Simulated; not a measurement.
# Charge state +1 of O_i (4-fold void) in LiTaO3 (R3c), part 2 of 2

One charge state (+1) of a self-interstitial in LiTaO3 (R3c), run in a cell of 80 host atoms with 1 O put in.

Plane-wave PAW DFT, PBEsol; relaxation and single points of a defect supercell at fixed charge in a uniform background.

So far: Set-up; Relaxation, PBEsol.

## (2) Relaxation, PBEsol (continued)

Level of this step: plane-wave PAW DFT, PBEsol; relaxation of all atoms of a defect supercell at fixed charge in a uniform background.

The steps of the relaxation (22 of 33):

| step | energy less that of the first step (eV) | largest force component (eV/Å) |
| --- | --- | --- |
| 1 | 0.0000 | 4.0830 |
| 3 | -3.0059 | 0.8998 |
| 4 | -3.1471 | 0.9578 |
| 6 | -3.6532 | 1.3831 |
| 7 | -3.9328 | 1.1808 |
| 9 | -4.3694 | 1.6275 |
| 10 | -4.4725 | 0.7678 |
| 12 | -4.6411 | 0.3670 |
| 13 | -4.6798 | 0.3423 |
| 15 | -4.7783 | 0.2767 |
| 16 | -4.8165 | 0.4439 |
| 18 | -4.8676 | 0.1644 |
| 19 | -4.9004 | 0.3853 |
| 21 | -4.9628 | 0.5481 |
| 22 | -4.9992 | 0.3844 |
| 24 | -5.0399 | 0.3894 |
| 25 | -5.0559 | 0.3513 |
| 27 | -5.0702 | 0.1395 |
| 28 | -5.0701 | 0.1146 |
| 30 | -5.0753 | 0.1133 |
| 31 | -5.0763 | 0.0381 |
| 33 | -5.0768 | 0.0111 |

Relaxation steps 17, 26, 28 were tried and not accepted.

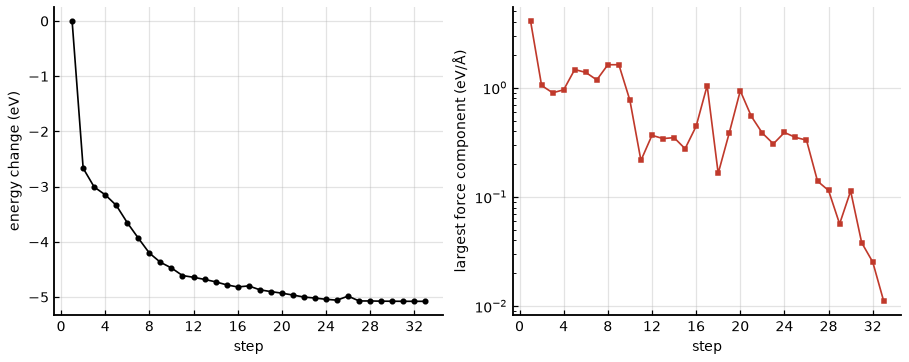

Energy and largest force along the relaxation.

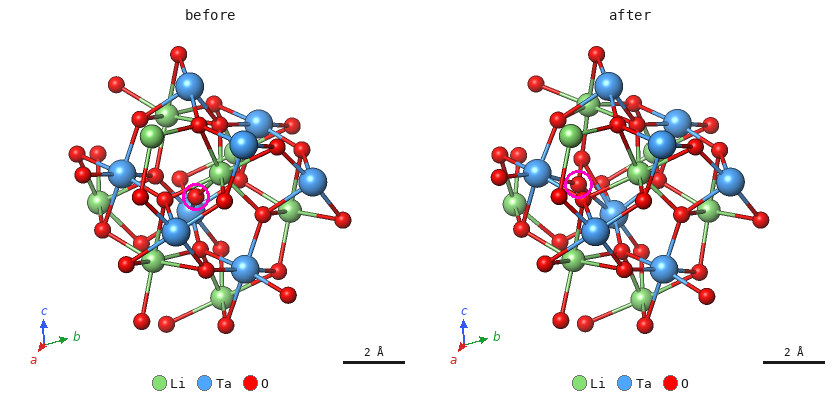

Before and after: the atoms that start within 5 Å of the centre. O81, which moves most, is ringed if it is among them.

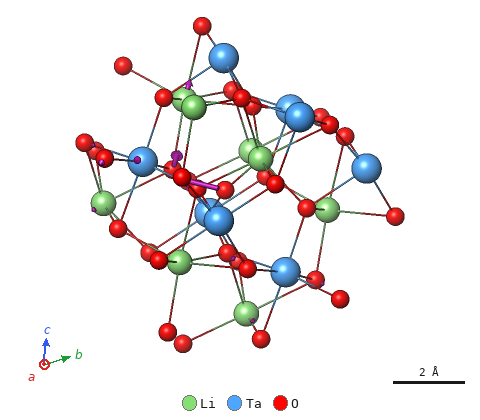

Displacements in the relaxation from the typed sites near the centre, scaled, the mean shift taken out; the longest in the cell stands for 1.48 Å.

The atoms that moved most (Å, from the sites as typed, ahead of the random displacement, the mean shift of all atoms taken out):

| atom | dx | dy | dz | length |
| --- | --- | --- | --- | --- |
| O81 | 0.647 | -0.987 | -0.885 | 1.476 |
| O10 | -0.648 | -0.528 | -0.391 | 0.923 |
| Li11 | -0.176 | -0.258 | 0.178 | 0.359 |
| O8 | -0.105 | 0.149 | -0.221 | 0.286 |
| Ta4 | -0.143 | 0.139 | -0.148 | 0.248 |
| Ta23 | 0.175 | -0.010 | 0.170 | 0.245 |
| O76 | 0.157 | 0.078 | 0.081 | 0.193 |
| Li1 | -0.026 | -0.036 | -0.163 | 0.169 |

The largest force component ends at 0.0111 eV/Å, within the tolerance of 0.02 eV/Å. The energy fell by 5.08 eV, counted from the randomly displaced start.

Neighbours of O81 at the end:

| atom | distance (Å) |
| --- | --- |
| O10 | 1.332 |
| Ta4 | 2.123 |
| Ta23 | 2.152 |
| O48 | 2.462 |
| O69 | 2.535 |
| Li22 | 2.611 |
| O5 | 2.635 |
| Li11 | 2.681 |

Among the atoms that came to bonding distance: O10–O81 1.33 Å (from 1.87).

## (3) Single point on the relaxed structure

Defect states can disperse in a cell of this size, so the energy is taken again at a 2×2×2 shifted mesh, on the relaxed structure. This run also reports how far each state near the gap is spread, and the spin density at the nuclei.

The sampling is now a 2×2×2 shifted mesh.

File qp1_M1.point/input.yaml:

```yaml
crystal:
  checkpoint: "../qp1_M1.relax.run"
  host: checkpoint
total_charge: 1
basis:
  ecutwfc: 420
  xc_grid: 2
hamiltonian:
  xc: pbesol
kpoints:
  mp_grid: { grid: [2, 2, 2], shift: [0.5, 0.5, 0.5] }
magnetization:
  spin_polarized: true
  initial_magnetization: 1
  spin_locking: { lock_magnetization: hard }
scf:
  occupations: { method: fermi_dirac, width: 0.01 }
  max_iter: 60
output:
  forces: true
  eigenvalues: true
  charged_corrections:
    epsilon: [5.06, 5.06, 5.17]
    static_epsilon: [42.66, 42.66, 37.55]
    defect_position: [0.37181, 0.285581, 0.319469]
  eigenstates: { localisation: true }
  populations: true
  efg: {}
checkpoint:
  read: "../qp1_M1.relax.run"
  write: "../qp1_M1.point.run"
  compress: false
  write_wavefunctions: false
  write_every: 100000
```

Run with:

```bash
> dft run input.yaml --threads 4 --pin off --max-ram 14131MiB --backend cpu --events-out ev --progress --plain --runs-dir out
```

Numbers of over 12 decimals in the logs are rounded to 6 here.

The log of the run:

```text
[...]
crystal.checkpoint: the structure is that of <dir>, a `relax` run, at its step 33: its result, under pbesol at a charge of 1 e; 81 atoms read, 0 with a starting moment; crystal.structure_sha256 for this input is
Ta: output.efg is read without spin–orbit coupling, which moves field gradients at and beside such atoms by some per cent and up to a factor of two; PAW files take it under magnetization.noncollinear and magnetization.spin_orbit
[...]
Crystal: 81 atoms, lattice volume = 840.170 Å³
Basis set: ecut = 420 eV, 16399 PW (Γ), exchange–correlation on 150×150×150 points (8 copies of the dense FFT grid, shifted against one another)
Bands: 356, of which v1, the nominal top of the filled ones, is band 275 counted from 1 (274 counted from 0)
Symmetry: 1 space group operations
[...]
k-points: 4 of 8 (time reversal used)
[...]
Stability of the state it starts from, as read at its close in the collinear treatment: not read negative (Ritz values of 1 − χ₀K, real part plus size of imaginary part, from 0.95 to 1.1, by its mixing steps under no symmetry); [...]
Starting moments: Σ|m| = 1 μB on 81 of 81 sites; this step starts from the density that it was given
[...]
iter 1 solved again at ethr=4.21e-7 eV; its pass at ethr=3.10e-3 eV (dr2=2.31e-3 eV) is discarded
[...]
SCF iter   7: F=-187735.835887 eV  HF=-187735.835887 eV  |F-HF|=7.86e-9  |Δ(HF+E_count)|=   3.89e-8  Δρ=1.22e-6 (↑1.13e-6 ↓1.22e-6)  dr2=3.98e-8  dr2_m=1.32e-9  M=1.000 μB ∫|m|=1.097 μB  ethr=1.82e-11  ⟨swp⟩=6.0  Hψ=8107  notcnv=0
SCF 1 converged in 7 iterations: F = -187735.835887 eV  dr2 = 3.98e-8
[...]
SCF converged after 7 iterations
[...]
Magnetization: 1.0000 μB (275.0000 up, 274.0000 down)
Absolute magnetization: 1.0984 μB (∫|ρ↑−ρ↓|, with the PAW one-centre terms)
[...]
Per-site moments (μB) at R_I (Å): [(-3.256831876616443e-6, 0.823498), (-3.591876733082874e-5, 0.841320), (2.3559152062301792e-5, 0.783343), [... 78 left out ...]
Free energy (F): -187735.835887 eV
[...]
Internal energy: -187735.835887 eV  (E = F + TS)
E sigma→0 (E₀):  -187735.835887 eV
Fermi energy:    8.302870 (↑ 9.770782, ↓ 8.302870) eV
[...]
--- Forces (eV/Å), atoms counted from 1 ---
  atom   1  Li     0.00199251    -0.00008571     0.01009109
  atom   2  Li    -0.00021801     0.00114606     0.00694929
  [... 1 atom left out ...]
  atom   4  Ta     0.02468788     0.01550618    -0.06542246
  atom   5  O     -0.02815847    -0.01888365     0.00507504
  [... 3 atoms left out ...]
  atom   9  O     -0.00703213     0.00517703     0.02820244
  atom  10  O      0.02873504     0.03390737     0.00872262
  [... 5 atoms left out ...]
  atom  16  O      0.00297994     0.00693045     0.03160693
  [... 10 atoms left out ...]
  atom  27  O      0.00288951     0.00117237     0.03180185
  [... 13 atoms left out ...]
  atom  41  Li    -0.00252216     0.00209998     0.00797485
  [... 6 atoms left out ...]
  atom  48  O     -0.00406141    -0.00093349     0.03083789
  [... 32 atoms left out ...]
  atom  81  O     -0.00117895    -0.03359833     0.01329474
  max |Σ_I F_I| component: 2.95e-5 eV/Å
--- PAW observables at the nuclei: V_zz in 10²¹ V/m², potentials from the cell's mean, atoms counted from 1 ---
  [... 2 lines on atoms farther from the defect left out ...]
  atom   2  Li V_zz =    +0.080383   η = 0.0352   by run symmetry: allowed
            electrostatic potential = -173.748633 V   contact ρ = 92.905680 e/Å³   contact ρ_s (e/Å³): all electrons -0.000222, valence -0.000218
  [... 2 lines on atoms farther from the defect left out ...]
  atom   4  Ta V_zz =   +19.345599   η = 0.6775   by run symmetry: allowed
[...]
atom   5  O  V_zz =    +2.812242   η = 0.5004   by run symmetry: allowed
[...]
atom   9  O  V_zz =    +1.055186   η = 0.8046   by run symmetry: allowed
[...]
atom  10  O  V_zz =   +22.037363   η = 0.7093   by run symmetry: allowed
[...]
atom  16  O  V_zz =    +2.046860   η = 0.9306   by run symmetry: allowed
[...]
atom  27  O  V_zz =    +1.684691   η = 0.8387   by run symmetry: allowed
[...]
atom  41  Li V_zz =    +0.084984   η = 0.2297   by run symmetry: allowed
[...]
atom  48  O  V_zz =    +2.713041   η = 0.5972   by run symmetry: allowed
[...]
atom  81  O  V_zz =   +20.456476   η = 0.4180   by run symmetry: allowed
[...]
F Makov-Payne    = n/a  (the rows are of the electrons' constant alone; dft place-levels tells what screens the charge)
[...]
--- Band table (eV; the first three rows and the last of 8) ---
[...]
[... further k-points left out ...]
--- Löwdin populations: 81 sites ---
  site symbol       q [e]    m [muB]
     0     Li      2.2791    -0.0001
     1     Li      2.2786    -0.0001
  [... 1 atom left out ...]
     3     Ta     11.3513    -0.0161
     4      O      6.7419     0.0044
  [... 3 atoms left out ...]
     8      O      6.7157     0.0086
     9      O      6.1701     0.4739
  [... 5 atoms left out ...]
    15      O      6.7374     0.0019
  [... 10 atoms left out ...]
    26      O      6.7262     0.0005
  [... 13 atoms left out ...]
    40     Li      2.2780    -0.0002
  [... 6 atoms left out ...]
    47      O      6.7234     0.0224
  [... 32 atoms left out ...]
    80      O      6.1711     0.3515
  spilling = 0.005249 (of n_electrons = 549.000000)
```

Run time: 3.8 min. Hardware: 4 threads of Arm Neoverse V1, shared host; peak memory 5.9 GiB.

Reading the cycles: dr2 is the Hartree energy of the density residual (eV), the measure of convergence; HF is the Harris–Foulkes estimate of the energy, which meets the free energy F at convergence.

Under PBEsol at a 2×2×2 shifted mesh the largest force component on this structure is 0.12 eV/Å, so it isn't at rest in these settings.

From eigenstates.tsv, first k-point; energies on the run's zero. The participation number counts the atoms that a state is spread over, of 81; bands count from 0.

| spin | band | energy (eV) | occupation | participation | largest share on | share |
| --- | --- | --- | --- | --- | --- | --- |
| down | 268 | 7.619 | 1.00 | 40.0 | O37 | 0.04 |
| down | 269 | 7.637 | 1.00 | 32.9 | O26 | 0.06 |
| down | 270 | 7.660 | 1.00 | 34.1 | O5 | 0.07 |
| down | 271 | 7.738 | 1.00 | 44.5 | O46 | 0.04 |
| down | 272 | 7.754 | 1.00 | 40.3 | O55 | 0.05 |
| down | 273 | 7.930 | 1.00 | 9.8 | O8 | 0.22 |
| down | 274 | 8.669 | 0.00 | 3.5 | O10 | 0.42 |
| down | 275 | 11.692 | 0.00 | 20.7 | Ta53 | 0.11 |
| down | 276 | 11.770 | 0.00 | 26.9 | Ta4 | 0.08 |
| down | 277 | 11.810 | 0.00 | 27.5 | Ta53 | 0.07 |
| down | 278 | 11.856 | 0.00 | 29.5 | Ta73 | 0.06 |
| up | 269 | 7.621 | 1.00 | 36.1 | O26 | 0.06 |
| up | 270 | 7.642 | 1.00 | 35.7 | O39 | 0.06 |
| up | 271 | 7.694 | 1.00 | 35.5 | O10 | 0.06 |
| up | 272 | 7.740 | 1.00 | 43.8 | O50 | 0.04 |
| up | 273 | 7.768 | 1.00 | 31.9 | O8 | 0.08 |
| up | 274 | 7.841 | 1.00 | 13.3 | O5 | 0.16 |
| up | 275 | 11.688 | 0.00 | 20.4 | Ta53 | 0.12 |
| up | 276 | 11.766 | 0.00 | 26.6 | Ta4 | 0.08 |
| up | 277 | 11.810 | 0.00 | 27.2 | Ta53 | 0.07 |
| up | 278 | 11.854 | 0.00 | 30.8 | Ta33 | 0.06 |
| up | 279 | 11.875 | 0.00 | 29.6 | Ta53 | 0.08 |

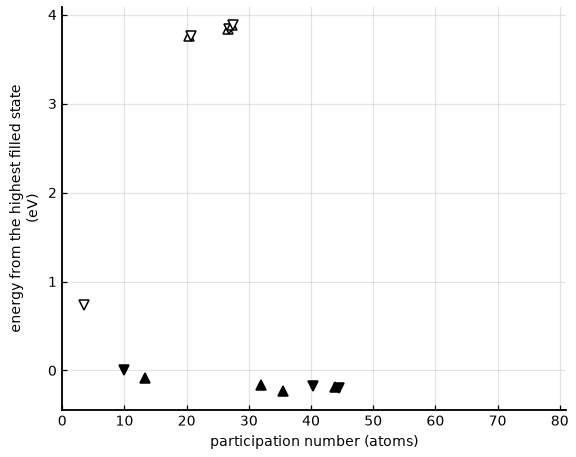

States next to the filling edge at the first k-point: energy against spread. Filled marks are occupied, open marks empty; triangles up and down are the spins.

Under PBEsol at the first k-point of a 2×2×2 shifted mesh, the highest filled state is spin down, spread over 10 of 81 atoms, and the lowest empty one, 0.74 eV above it, is spin down, spread over 3 of 81 atoms.

Valence electrons by atom (Löwdin), nearest atoms first, with the excess over far atoms of the same element, which can also hold differences between inequivalent host sites (the log counts sites from 0):

| atom | distance from the centre (Å) | electrons | excess |
| --- | --- | --- | --- |
| O81 | 1.48 | 6.171 | -0.555 |
| Li2 | 1.85 | 2.279 | 0.000 |
| O48 | 1.94 | 6.723 | -0.003 |
| O5 | 1.98 | 6.742 | 0.015 |
| Ta4 | 2.32 | 11.351 | 0.031 |
| O9 | 2.40 | 6.716 | -0.011 |
| O10 | 2.44 | 6.170 | -0.556 |
| O27 | 2.46 | 6.726 | 0.000 |

The largest moments in the atoms' spheres: O10 0.30, O81 0.23, O36 0.05, O69 0.03, O55 0.02, O48 0.02 μB.

Isotropic hyperfine couplings from the contact spin densities (Fermi contact term with core polarisation, no dipolar part), the largest:

| atom | isotope | distance from the centre (Å) | contact spin density (e/Å³) | A (MHz) |
| --- | --- | --- | --- | --- |
| O10 | 17O | 2.44 | 0.216 | -19.4 |
| Ta4 | 181Ta | 2.32 | -0.219 | -17.6 |
| O81 | 17O | 1.48 | 0.193 | -17.3 |
| Ta64 | 181Ta | 5.13 | 0.183 | 14.7 |
| Ta23 | 181Ta | 2.80 | -0.173 | -13.9 |
| O69 | 17O | 3.27 | 0.0814 | -7.3 |
| O36 | 17O | 4.79 | 0.0675 | -6.1 |
| O55 | 17O | 3.98 | 0.0495 | -4.5 |
| O48 | 17O | 1.94 | 0.0427 | -3.8 |
| Ta34 | 181Ta | 5.34 | -0.0401 | -3.2 |

From the caveats of place-levels on the PBEsol run of this state at a 2×2×2 shifted mesh, each cut to its opening words:

- charge +1 (1 μB): its displacements don't fall off away from the defect: farther atoms stand 0.06 Å off the host's places

## (4) What came out

- charge: +1
- total moment: 1.00 μB, locked in the input
- energy gained in the first finished relaxation of this state as set up: 5.08 eV, from the start as set up
- largest displacement from the places given at the start: 1.48 Å
- neighbours of O81: O 1.33, Ta 2.12, Ta 2.15, O 2.46, O 2.53, Li 2.61, O 2.63 Å
- correction by place-levels, image charge and alignment (PBEsol): 0.15 eV
- highest filled state at the first k-point: spin down, spread over 10 of 81 atoms
- lowest empty state at the first k-point: 0.74 eV above it, spin down, spread over 3 of 81 atoms
- largest moment in an atom's sphere: 0.30 μB on O10
- largest contact hyperfine coupling: -19.4 MHz (17O, O10)

What this shows: At charge +1 the cell relaxes by 5.08 eV from its start (a figure that depends in part on that start) in its first finished relaxation; after the last one (PBEsol) atoms stand up to 1.48 Å from the places given at the start; at the first k-point the highest filled state is spread over 10 of 81 atoms and the lowest empty one lies 0.74 eV above it. place-levels (PBEsol) holds charge +1 at 1 μB, and puts (+1/0) at 0.65 eV above the valence top, with a gap of 3.85 eV. The energy fell by 5.077 eV from the randomly displaced start; against the sites as typed, O81 ends farthest off, by 1.48 Å, once the mean shift is taken out. O81 ends 1.48 Å from where it was put, so the defect's name tells the start alone. Against a neutral run at the same places, place-levels reads the difference in charge as narrow (1.00 Å where it is widest against the cell, wide from 1.47 Å); the carrier so read can be that of either run. Limits: PBEsol makes the gap too small and tends to spread out bound carriers; spin–orbit coupling, which can matter with heavy atoms, is left out; force components of up to 0.12 eV/Å remain in a run at the final settings.

[Logs are printed without paths, hosts, clocks, repeated set-up lines and the standing remarks that a program may print on its own settings, such as how far it seeks lower states.]

[Hosts, paths, dates, database ids (printed as entryN), source tags and the programs' standing remarks are cut or masked in the printed files.]

[A defect's name tells the site on which it was built; relaxed atoms can leave that site.]

[For some hosts the program warned that the k-mesh of the response run may be too coarse for force constants and the static dielectric constant; such warnings are not shown here.]
